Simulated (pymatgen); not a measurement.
# BaV₃O₈: X-ray powder diffraction

BaV₃O₈ (space group P2₁/m, No. 11); a = 7.443 Å, b = 5.543 Å, c = 8.245 Å and β = 107.1° (computed by DFT). This is a computed pattern, not a measured one: kinematic X-ray intensities for Mo Kα₁ radiation (0.7093 Å) from 2° to 17°, with B factors of 0.3 to 0.4 Å² and neutral spherical atoms. Lines under 1 % of the strongest are left out.

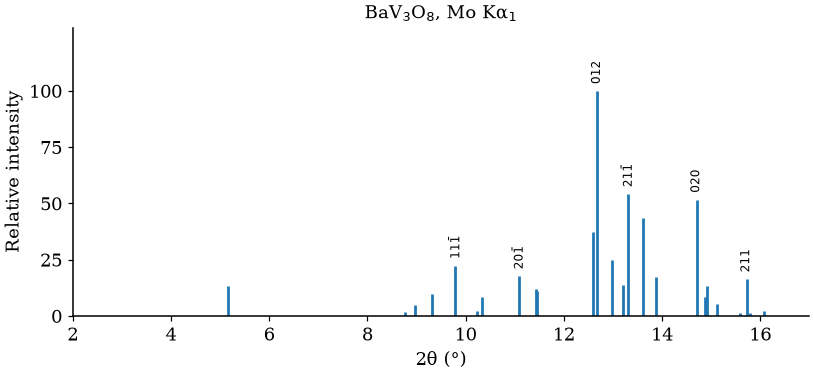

The strongest line is (012) at 2θ = 12.68°, which by Bragg's law belongs to a spacing of 3.211 Å. The next strongest, (211̄) at 13.30°, reaches 54 % of it. Towards low angles the pattern ends with (001) at 5.16°, from planes 7.880 Å apart. (112̄) and (012) lie only 0.08° apart near 12.6°, so a laboratory diffractometer would show them as one peak.

The nine strongest lines:

| 2θ (°) | d (Å) | hkl | planes | relative intensity |
| --- | --- | --- | --- | --- |
| 9.79 | 4.155 | 111̄ | 4 | 22 |
| 11.08 | 3.672 | 201̄ | 2 | 18 |
| 12.60 | 3.232 | 112̄ | 4 | 37 |
| 12.68 | 3.211 | 012 | 4 | 100 |
| 12.97 | 3.140 | 202̄ | 2 | 25 |
| 13.30 | 3.062 | 211̄ | 4 | 54 |
| 13.61 | 2.994 | 210 | 4 | 43 |
| 13.88 | 2.934 | 201 | 2 | 17 |
| 14.70 | 2.772 | 020 | 2 | 52 |

Cost of the run (pymatgen, X-ray powder pattern, BaV3O8): 2.7 s of wall time on 1 thread of Arm Neoverse N1, shared host.
